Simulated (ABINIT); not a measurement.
# A GW chain in ABINIT: BP (P6_3mc), part 2 of 3

How does a plane-wave GW calculation on BP (P6_3mc) run from the first input to the gap?

ABINIT 10.8.3; LDA and many-body steps on it, plane waves. Known limits of the many-body steps: not at the basis limit; coarse k mesh.

So far. Step 2 (Ground state): The gap is indirect, with the least direct gap 1.80 eV higher.

## 3. Bands along the symmetry lines

Level of this step: DFT, LDA, plane waves, norm-conserving pseudopotentials (ABINIT).

The cheap functional maps the bands first; the places of the edges decide which points the dearer methods must see.

Input file run.abi:

```
acell 3*1.0 Angstrom
rprim 
  3.188315636131 0.000000000018 0.000000000000
  -1.594157818081 2.761162336164 0.000000000000
  0.000000000000 0.000000000000 5.290073530000
ntypat 2
znucl 5 15
natom 4
typat 1 1 2 2
xred 
  0.666666666667 0.333333333333 0.500407340000
  0.333333333333 0.666666666667 0.000407340000
  0.666666666667 0.333333333333 0.874592660000
  0.333333333333 0.666666666667 0.374592660000
pp_dirpath "pseudos"
pseudos "B.upf, P.upf"
ecut 34
iscf -2
irdden 1
kptopt 0
nkpt 75
kpt 
  0.00000000 0.00000000 0.00000000
  0.06250000 0.00000000 0.00000000
  0.12500000 0.00000000 0.00000000
  0.18750000 0.00000000 0.00000000
  0.25000000 0.00000000 0.00000000
  0.31250000 0.00000000 0.00000000
  0.37500000 0.00000000 0.00000000
  0.43750000 0.00000000 0.00000000
  0.50000000 0.00000000 0.00000000
  0.47916667 0.04166667 0.00000000
  0.45833333 0.08333333 0.00000000
  0.43750000 0.12500000 0.00000000
  0.41666666 0.16666666 0.00000000
  0.39583333 0.20833333 0.00000000
  0.37500000 0.25000000 0.00000000
  0.35416666 0.29166666 0.00000000
  0.33333333 0.33333333 0.00000000
  0.29166666 0.29166666 0.00000000
  0.25000000 0.25000000 0.00000000
  0.20833333 0.20833333 0.00000000
  0.16666666 0.16666666 0.00000000
  0.12500000 0.12500000 0.00000000
  0.08333333 0.08333333 0.00000000
  0.04166667 0.04166667 0.00000000
  0.00000000 0.00000000 0.00000000
  0.00000000 0.00000000 0.06250000
  0.00000000 0.00000000 0.12500000
  0.00000000 0.00000000 0.18750000
  0.00000000 0.00000000 0.25000000
  0.00000000 0.00000000 0.31250000
  0.00000000 0.00000000 0.37500000
  0.00000000 0.00000000 0.43750000
  0.00000000 0.00000000 0.50000000
  0.06250000 0.00000000 0.50000000
  0.12500000 0.00000000 0.50000000
  0.18750000 0.00000000 0.50000000
  0.25000000 0.00000000 0.50000000
  0.31250000 0.00000000 0.50000000
  0.37500000 0.00000000 0.50000000
  0.43750000 0.00000000 0.50000000
  0.50000000 0.00000000 0.50000000
  0.47916667 0.04166667 0.50000000
  0.45833333 0.08333333 0.50000000
  0.43750000 0.12500000 0.50000000
  0.41666666 0.16666666 0.50000000
  0.39583333 0.20833333 0.50000000
  0.37500000 0.25000000 0.50000000
  0.35416666 0.29166666 0.50000000
  0.33333333 0.33333333 0.50000000
  0.29166666 0.29166666 0.50000000
  0.25000000 0.25000000 0.50000000
  0.20833333 0.20833333 0.50000000
  0.16666666 0.16666666 0.50000000
  0.12500000 0.12500000 0.50000000
  0.08333333 0.08333333 0.50000000
  0.04166667 0.04166667 0.50000000
  0.00000000 0.00000000 0.50000000
  0.50000000 0.00000000 0.50000000
  0.50000000 0.00000000 0.43750000
  0.50000000 0.00000000 0.37500000
  0.50000000 0.00000000 0.31250000
  0.50000000 0.00000000 0.25000000
  0.50000000 0.00000000 0.18750000
  0.50000000 0.00000000 0.12500000
  0.50000000 0.00000000 0.06250000
  0.50000000 -0.00000000 0.00000000
  0.33333333 0.33333333 0.50000000
  0.33333333 0.33333333 0.43750000
  0.33333333 0.33333333 0.37500000
  0.33333333 0.33333333 0.31250000
  0.33333333 0.33333333 0.25000000
  0.33333333 0.33333333 0.18750000
  0.33333333 0.33333333 0.12500000
  0.33333333 0.33333333 0.06250000
  0.33333333 0.33333333 0.00000000
istwfk *1
nband 19
nbdbuf 6
tolwfr 1e-07
nstep 50
prtwf 0
prtvol 0
indata_prefix "in"
outdata_prefix "out"
tmpdata_prefix "tmp"
```

Run with:

```bash
$ OMP_NUM_THREADS=1 mpirun -n 8 abinit run.abi > log
```

Numbers of over 12 decimals in the logs are rounded to 6 here.

The log of the run:

```text
.Version 10.8.3 of ABINIT. v10.8.2 released Aug 2026.

 Symmetries : space group P6_3 m c (#186); Bravais hP (primitive hexag.)
[... echo of the input left out ...]
== DATASET  1 ==================================================================
-   mpi_nproc: 8, omp_nthreads: 1 (-1 if OMP is not activated)

--- !DatasetInfo
iteration_state: {dtset: 1, }
dimensions: {natom: 4, nkpt: 75, mband: 19, nsppol: 1, nspinor: 1, nspden: 1, mpw: 3006, }
cutoff_energies: {ecut:  34.0, pawecutdg:  -1.0, }
electrons: {nelect:   1.60000000E+01, charge:   0.00000000E+00, occopt:   1.00000000E+00, tsmear:   1.00000000E-02, }

 Real(R)+Recip(G) space primitive vectors, cartesian coordinates (Bohr,Bohr^-1):
 R(1)=  6.0250434  0.0000000  0.0000000  G(1)=  0.1659739  0.0958251  0.0000000
 R(2)= -3.0125217  5.2178406  0.0000000  G(2)=  0.0000000  0.1916502  0.0000000
 R(3)=  0.0000000  0.0000000  9.9967902  G(3)=  0.0000000  0.0000000  0.1000321
 Unit cell volume ucvol=  3.1427625E+02 bohr^3
 Angles (23,13,12)=  9.00000000E+01  9.00000000E+01  1.20000000E+02 degrees

 getcut: wavevector=  0.0000  0.0000  0.0000  ngfft=  32  32  54
         ecut(hartree)=     34.000   => boxcut(ratio)=   2.02342

--- Pseudopotential description ------------------------------------------------
- B Generated using ONCVPSP code by D. R. Hamann
-  5.00000   3.00000  180309                  znucl, zion, pspdat
12 -1012 1 -1 1498                            pspcod,pspxc,lmax,lloc,mmax
     nproj     2     2     0
  pspatm : epsatm=    3.19369156
         --- l  ekb(1:nproj) -->
             0    8.437831    1.245441
             1   -3.670611   -0.766497
 pspatm: atomic psp has been read  and splines computed

- P Generated using ONCVPSP code by D. R. Hamann
- 15.00000   5.00000  180309                  znucl, zion, pspdat
12 -1012 2 -1 1298                            pspcod,pspxc,lmax,lloc,mmax
     nproj     2     2     2
  pspatm : epsatm=    7.03163270
         --- l  ekb(1:nproj) -->
             0    6.795192    1.078292
[...]
pspatm: atomic psp has been read  and splines computed

--------------------------------------------------------------------------------

================================================================================
 prteigrs : about to open file out_EIG
 Non-SCF case, kpt    1 (  0.00000  0.00000  0.00000), residuals and eigenvalues=
  5.76E-08  4.15E-08  3.62E-08  3.05E-08  5.37E-08  5.83E-08  4.78E-08  6.96E-08
  2.61E-08  4.94E-08  4.41E-08  4.49E-08  8.50E-08  5.51E-08  3.74E-08  2.13E-07
[...]
-2.9922E-01 -1.8008E-01 -6.4217E-02  2.0195E-01  2.0195E-01  2.6336E-01
  2.7940E-01  2.7940E-01  3.7971E-01  3.7971E-01  3.9606E-01  3.9734E-01
  4.9041E-01  4.9041E-01  5.6427E-01  6.2011E-01  6.2011E-01  6.5184E-01
  7.1124E-01
 Non-SCF case, kpt    2 (  0.06250  0.00000  0.00000), residuals and eigenvalues=
[...]
6.9370E-01
 Non-SCF case, kpt    3 (  0.12500  0.00000  0.00000), residuals and eigenvalues=
[...]
6.9868E-01
[...]
Non-SCF case, kpt   74 (  0.33333  0.33333  0.06250), residuals and eigenvalues=
[...]
6.7581E-01
 Non-SCF case, kpt   75 (  0.33333  0.33333  0.00000), residuals and eigenvalues=
[...]
9.4802E-02  1.0251E-01  3.1339E-01  5.4665E-01  5.4665E-01  5.5833E-01
  5.7058E-01  5.7058E-01  6.0290E-01  6.0290E-01  6.6789E-01  6.6826E-01
  6.7670E-01

--- !ResultsGS
iteration_state: {dtset: 1, }
comment   : Summary of ground state results
lattice_vectors:
- [  6.0250434,   0.0000000,   0.0000000, ]
- [ -3.0125217,   5.2178406,   0.0000000, ]
- [  0.0000000,   0.0000000,   9.9967902, ]
lattice_lengths: [   6.02504,    6.02504,    9.99679, ]
lattice_angles: [ 90.000,  90.000, 120.000, ] # degrees, (23, 13, 12)
lattice_volume:   3.1427625E+02
convergence: {deltae:  0.000E+00, res2:  0.000E+00, residm:  9.972E-08, diffor:  0.000E+00, }
etotal    :  -1.98888109E+01
entropy   :   0.00000000E+00
fermie    :   2.79400463E-01
cartesian_stress_tensor: null
pressure_GPa: null
xred      :
- [  6.6667E-01,   3.3333E-01,   5.0041E-01,  B]
- [  3.3333E-01,   6.6667E-01,   4.0734E-04,  B]
- [  6.6667E-01,   3.3333E-01,   8.7459E-01,  P]
- [  3.3333E-01,   6.6667E-01,   3.7459E-01,  P]
cartesian_forces: null
force_length_stats: {min: null, max: null, mean: null, }

 Integrated electronic density in atomic spheres:
 ------------------------------------------------
 Atom  Sphere_radius  Integrated_density
[...]
================================================================================

 ----iterations are completed or convergence reached----

 Mean square residual over all n,k,spin=   47.833E-09; max=  99.720E-09
 reduced coordinates (array xred) for    4 atoms
[...]
cartesian coordinates (angstrom) at end:
    1      1.594158     0.920387     2.647192
    2     -1.033e-11     1.840775     0.00215486
    3      1.594158     0.920387     4.626659
    4     -1.033e-11     1.840775     1.981623
 length scales=  1.889726125908  1.889726125908  1.889726125908 bohr
              =  1.000000000000  1.000000000000  1.000000000000 angstroms
 prteigrs : about to open file out_EIG
 Eigenvalues (hartree) for nkpt=  75  k points:
 kpt#   1, nband= 19, wtk=  1.00000, kpt=  0.0000  0.0000  0.0000 (reduced coord)
[...]
kpt#   2, nband= 19, wtk=  1.00000, kpt=  0.0625  0.0000  0.0000 (reduced coord)
[...]
kpt#   3, nband= 19, wtk=  1.00000, kpt=  0.1250  0.0000  0.0000 (reduced coord)
[...]
kpt#  74, nband= 19, wtk=  1.00000, kpt=  0.3333  0.3333  0.0625 (reduced coord)
[...]
0.66928    0.66971    0.67581
 kpt#  75, nband= 19, wtk=  1.00000, kpt=  0.3333  0.3333  0.0000 (reduced coord)
  -0.13951   -0.13951    0.00279    0.01117    0.01117    0.09480    0.09480    0.10251
   0.31339    0.54665    0.54665    0.55833    0.57058    0.57058    0.60290    0.60290
   0.66789    0.66826    0.67670

== END DATASET(S) ==============================================================
================================================================================

 -outvars: echo values of variables after computation  --------
            nband          19
             nkpt          75
          spgroup         186
 [... the other variables as echoed above ...]

 Calculation completed.
```

Wall time 7.2 s (8 MPI ranks of Arm Neoverse V1, shared host); peak memory 0.52 GiB; 57 s of CPU time.

Numbers from this step:

```yaml
gap: 0.9249 eV
k_of_the_valence_top: 0, 0, 0
k_of_the_conduction_bottom: 0.3333, 0.3333, 0
least_direct_gap: 2.730 eV
```

The gap is 0.925 eV, as in the run before at this level.

Electronic bands along the path, in eV, zero at the top of the highest filled band; v1 is the highest filled band, c1 the lowest empty one:

```csv
point,v4,v3,v2,v1,c1,c2,c3,c4
Γ,-2.11,-0.44,0.00,0.00,2.73,2.73,3.17,3.21
M,-6.41,-4.34,-4.25,-2.06,1.13,3.70,4.45,4.66
K,-7.30,-5.02,-5.02,-4.81,0.92,7.27,7.27,7.59
Γ,-2.11,-0.44,0.00,0.00,2.73,2.73,3.17,3.21
A,-1.28,-1.28,-1.28,-1.28,3.67,3.67,4.13,4.13
L,-3.44,-3.44,-3.32,-3.32,2.12,2.12,2.67,2.67
H,-6.50,-6.50,-2.85,-2.85,3.13,3.13,4.78,4.78
A,-1.28,-1.28,-1.28,-1.28,3.67,3.67,4.13,4.13
jump to L,-3.44,-3.44,-3.32,-3.32,2.12,2.12,2.67,2.67
M,-6.41,-4.34,-4.25,-2.06,1.13,3.70,4.45,4.66
jump to H,-6.50,-6.50,-2.85,-2.85,3.13,3.13,4.78,4.78
K,-7.30,-5.02,-5.02,-4.81,0.92,7.27,7.27,7.59
```

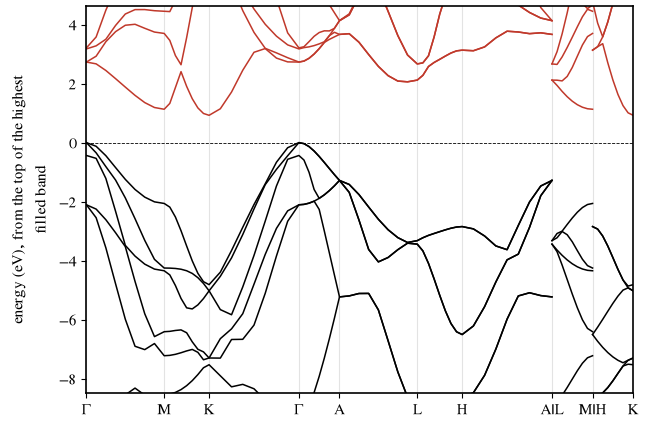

Electronic bands along the path; lines of filled and empty bands in two colours.

## 4. Empty states on the mesh, 6×6×4 mesh, 861 bands

The sums over transitions need many empty states on a uniform mesh; this step solves for them.

Input file run.abi:

```
acell 3*1.0 Angstrom
rprim 
  3.188315636131 0.000000000018 0.000000000000
  -1.594157818081 2.761162336164 0.000000000000
  0.000000000000 0.000000000000 5.290073530000
ntypat 2
znucl 5 15
natom 4
typat 1 1 2 2
xred 
  0.666666666667 0.333333333333 0.500407340000
  0.333333333333 0.666666666667 0.000407340000
  0.666666666667 0.333333333333 0.874592660000
  0.333333333333 0.666666666667 0.374592660000
pp_dirpath "pseudos"
pseudos "B.upf, P.upf"
ecut 34
ngkpt 6 6 4
nshiftk 1
shiftk 0 0 0
kptopt 1
chksymbreak 0
irdden 1
istwfk *1
nband 861
prtvol 0
optdriver 6
gwr_task "HDIAGO"
paral_kgb 0
occopt 1
indata_prefix "in"
outdata_prefix "out"
tmpdata_prefix "tmp"
```

The log of the run:

```text
[banner, memory and clock lines left out]
.Version 10.8.3 of ABINIT. v10.8.2 released Aug 2026.

 Symmetries : space group P6_3 m c (#186); Bravais hP (primitive hexag.)
[... echo of the input left out ...]
== DATASET  1 ==================================================================
-   mpi_nproc: 8, omp_nthreads: 1 (-1 if OMP is not activated)

--- !DatasetInfo
iteration_state: {dtset: 1, }
dimensions: {natom: 4, nkpt: 21, mband: 861, nsppol: 1, nspinor: 1, nspden: 1, mpw: 2997, }
cutoff_energies: {ecut:  34.0, pawecutdg:  -1.0, }
electrons: {nelect:   1.60000000E+01, charge:   0.00000000E+00, occopt:   1.00000000E+00, tsmear:   1.00000000E-02, }

.Using double precision arithmetic; gwpc =  8

- Reading GS density from: in_DEN

--- Pseudopotential description ------------------------------------------------
- B Generated using ONCVPSP code by D. R. Hamann
-  5.00000   3.00000  180309                  znucl, zion, pspdat
12 -1012 1 -1 1498                            pspcod,pspxc,lmax,lloc,mmax
     nproj     2     2     0
  pspatm : epsatm=    3.19369156
         --- l  ekb(1:nproj) -->
             0    8.437831    1.245441
             1   -3.670611   -0.766497
 pspatm: atomic psp has been read  and splines computed

- P Generated using ONCVPSP code by D. R. Hamann
- 15.00000   5.00000  180309                  znucl, zion, pspdat
12 -1012 2 -1 1298                            pspcod,pspxc,lmax,lloc,mmax
     nproj     2     2     2
  pspatm : epsatm=    7.03163270
         --- l  ekb(1:nproj) -->
             0    6.795192    1.078292
             1    3.452929    0.907117
             2   -3.024864   -0.802189
 pspatm: atomic psp has been read  and splines computed

   3.27210376E+02                                ecore*ucvol(ha*bohr**3)

 Total charge density [el/Bohr^3]
)     Maximum=    1.4321E-01  at reduced coord.    0.9063    0.4688    0.9259
)     Minimum=    2.3193E-03  at reduced coord.    0.3125    0.6563    0.3704
   Integrated=    1.6000E+01

 === KS gaps after direct diagonalization ===
 Indirect band gap semiconductor
 Fundamental gap:     0.925 (eV)
   VBM:     7.603 (eV) at k: [ 0.0000E+00,  0.0000E+00,  0.0000E+00]
   CBM:     8.528 (eV) at k: [ 3.3333E-01,  3.3333E-01,  0.0000E+00]
 Direct gap:         2.730 (eV) at k: [ 0.0000E+00,  0.0000E+00,  0.0000E+00]

== END DATASET(S) ==============================================================

 -outvars: echo values of variables after computation  --------
           etotal      0.0000000000E+00
            nband         861
             nkpt          21
          spgroup         186
 [... the other variables as echoed above ...]

 Calculation completed.
```

Run time: 68 s. Hardware: 8 MPI ranks; peak memory 4.5 GiB; 9.1 min of CPU time.

Numbers from this step:

* gap: 0.9250 eV
* k of the valence top: 0, 0, 0
* k of the conduction bottom: 0.3333, 0.3333, 0
* least direct gap: 2.730 eV
* k points computed: 21
* lowest point of the top converged band, above the valence top: 379.9928 eV

On this mesh the gap is 0.925 eV.

## 5. Screening, 6×6×4 mesh, 401 bands, screening to 300.4 eV

The RPA dielectric matrix is built and inverted for each q.

This step: RPA screening on LDA, plane waves, norm-conserving pseudopotentials.

Changes to run.abi since step 4:

```diff
@@ -22,10 +22,11 @@
 chksymbreak 0
-irdden 1
 istwfk *1
-nband 861
-prtvol 0
-optdriver 6
-gwr_task "HDIAGO"
-paral_kgb 0
 occopt 1
+irdwfk 1
+optdriver 3
+nband 401
+ecuteps 11.04
+inclvkb 2
+awtr 1
+symchi 1
 indata_prefix "in"
```

The log of the run:

```text
.Version 10.8.3 of ABINIT. v10.8.2 released Aug 2026.

 Symmetries : space group P6_3 m c (#186); Bravais hP (primitive hexag.)
[... echo of the input left out ...]
== DATASET  1 ==================================================================
-   mpi_nproc: 8, omp_nthreads: 1 (-1 if OMP is not activated)

--- !DatasetInfo
iteration_state: {dtset: 1, }
dimensions: {natom: 4, nkpt: 21, mband: 401, nsppol: 1, nspinor: 1, nspden: 1, mpw: 2997, }
cutoff_energies: {ecut:  34.0, pawecutdg:  -1.0, }
electrons: {nelect:   1.60000000E+01, charge:   0.00000000E+00, occopt:   1.00000000E+00, tsmear:   1.00000000E-02, }

 SCREENING: Calculation of the susceptibility and dielectric matrices

 Based on a program developped by R.W. Godby, V. Olevano, G. Onida, and L. Reining.
 Incorporated in ABINIT by V. Olevano, G.-M. Rignanese, and M. Torrent.
.Using double precision arithmetic ; gwpc =  8

[... cell and pseudopotentials left out ...]
--------------------------------------------------------------------------------

 ==== K-mesh for the wavefunctions ====
 Number of points in the irreducible wedge :    21
[... list of points left out ...]
 Together with 12 symmetry operations and time-reversal symmetry
 yields   144 points in the full Brillouin Zone.

 ==== Q-mesh for the screening function ====
 Number of points in the irreducible wedge :    21
[... list of points left out ...]
 Together with 12 symmetry operations and time-reversal symmetry
 yields   144 points in the full Brillouin Zone.

 setmesh: FFT mesh size selected  =    27x   27x   48
          total number of points  =        34992

 vcoul_init : cutoff-mode = AUXILIARY_FUNCTION
 q-points for optical limit:   1
     1)      0.000010    0.000020    0.000030

- screening: taking advantage of time-reversal symmetry
- Maximum band index for partially occupied states nbvw = 8
- Remaining bands to be divided among processors   nbcw = 393
- Number of bands treated by each node ~49

 Number of electrons calculated from density =   16.0000; Expected =   16.0000
 average of density, n =  0.050911
 r_s =    1.6738
 omega_plasma =   21.7651 [eV]

 calculating chi0 at frequencies [eV] :
  1    0.000000E+00    0.000000E+00
  2    0.000000E+00    2.176506E+01

--------------------------------------------------------------------------------
  q-point number  1        q = ( 0.000000, 0.000000, 0.000000) [r.l.u.]
--------------------------------------------------------------------------------
[... chi0 elements left out ...]
 For q-point:  0.000010 0.000020 0.000030
  dielectric constant =   9.3817
  dielectric constant without local fields =  10.2998

  Average fulfillment of the sum rule on Im[epsilon] for q-point    1 :     95.49  [%]
[... wings left out ...]
  q-point number  2        q = ( 0.166667, 0.000000, 0.000000) [r.l.u.]
--------------------------------------------------------------------------------
[... chi0 elements left out ...]
  Average fulfillment of the sum rule on Im[epsilon] for q-point    2 :     95.95  [%]

 [... 19 further q-points ...]
```

Elapsed: 14 min, on 8 MPI ranks; peak memory 7 GiB; 1.9 h of CPU time.

Numbers from this step:

```
ε∞ with local fields, on this mesh, along the program's q direction : 9.382
the same without local fields                                       : 10.30
plasma frequency                                                    : 21.77 eV
plane waves in the screening matrix                                 : 549
```

Local fields lower ε∞ by 9 %.

(Continued in part 3 of 3.)

[Paths, hosts, dates, memory and timing lines, banners, echoed tables and standing remarks are left out of the program output.]

[Logs are printed without paths, hosts, clocks, repeated set-up lines and the standing remarks that a program may print on its own settings, such as how far it seeks lower states.]

[Runs of the session that timed out or met a known fault of the program may be left out.]

[Hosts, paths, dates, database ids (printed as entryN), source tags and the programs' standing remarks are cut or masked in the printed files.]

[G0W0 gaps are taken among the corrected bands and points alone; a level outside them can change the order at an edge.]

[Where the unnamed code stands beside ABINIT at settings called matched, ABINIT's density can come from a denser mesh and the files from another edition; pairs whose starting gaps differed by over 0.03 eV were left out, so agreement reads better than it is.]
